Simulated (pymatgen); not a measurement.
# ZnCl₂: X-ray and neutron lines compared

ZnCl₂ in the tetragonal space group P4₂/nmc, with a = 3.700 Å and c = 10.670 Å. Both patterns were computed from this one structure by kinematic theory, for Mo Kα radiation (0.7107 Å) and neutrons of 1.5402 Å (nuclear scattering alone). The axis d doesn’t depend on the wavelength, so lines of the same planes stand at the same place.

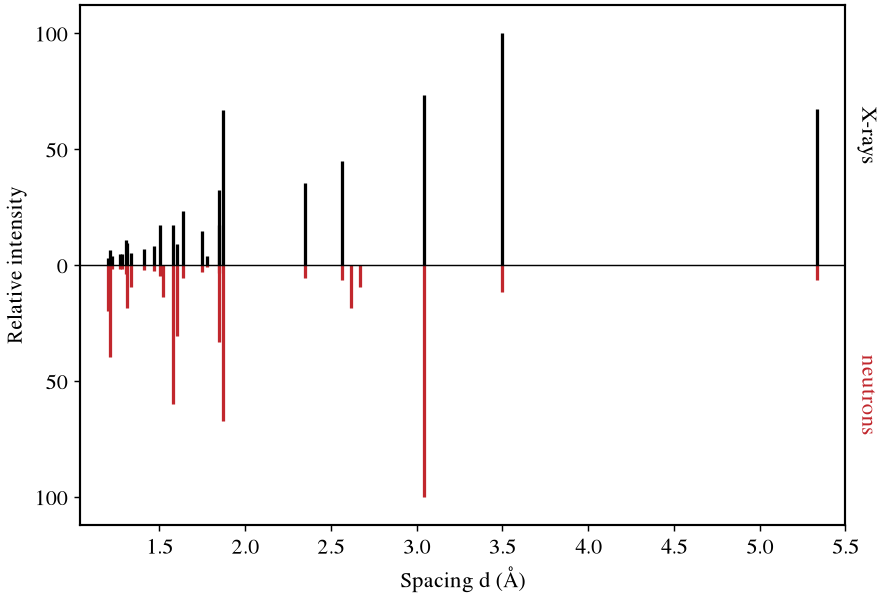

In the range that both cover, (101) (d = 3.496 Å) is the strongest line with X-rays and (102) (d = 3.040 Å) with neutrons. (212) goes from 17 % with X-rays to 60 % with neutrons. (101) goes from 100 % with X-rays to 12 % with neutrons. X-rays scatter from electrons, so Zn with 30 of them outweighs Cl with 17, and the atoms' scattering falls off towards small d. Neutrons scatter from nuclei, without such a fall-off, and with scattering lengths that have nothing to do with the number of electrons: 5.7 fm for Zn and 9.6 fm for Cl. The X-ray pattern was computed with B factors of 0.4 to 0.6 Å², the neutron pattern with the atoms at rest. Both patterns are scaled to their strongest line in the range shown; lines under about 0.5 % are missing.

What the underlying runs cost (pymatgen, ZnCl2), all on 1 thread of Arm Neoverse V2, shared host:

| run | wall time |
| --- | --- |
| X-ray powder pattern | 1.3 s |
| neutron powder pattern | 1.3 s |
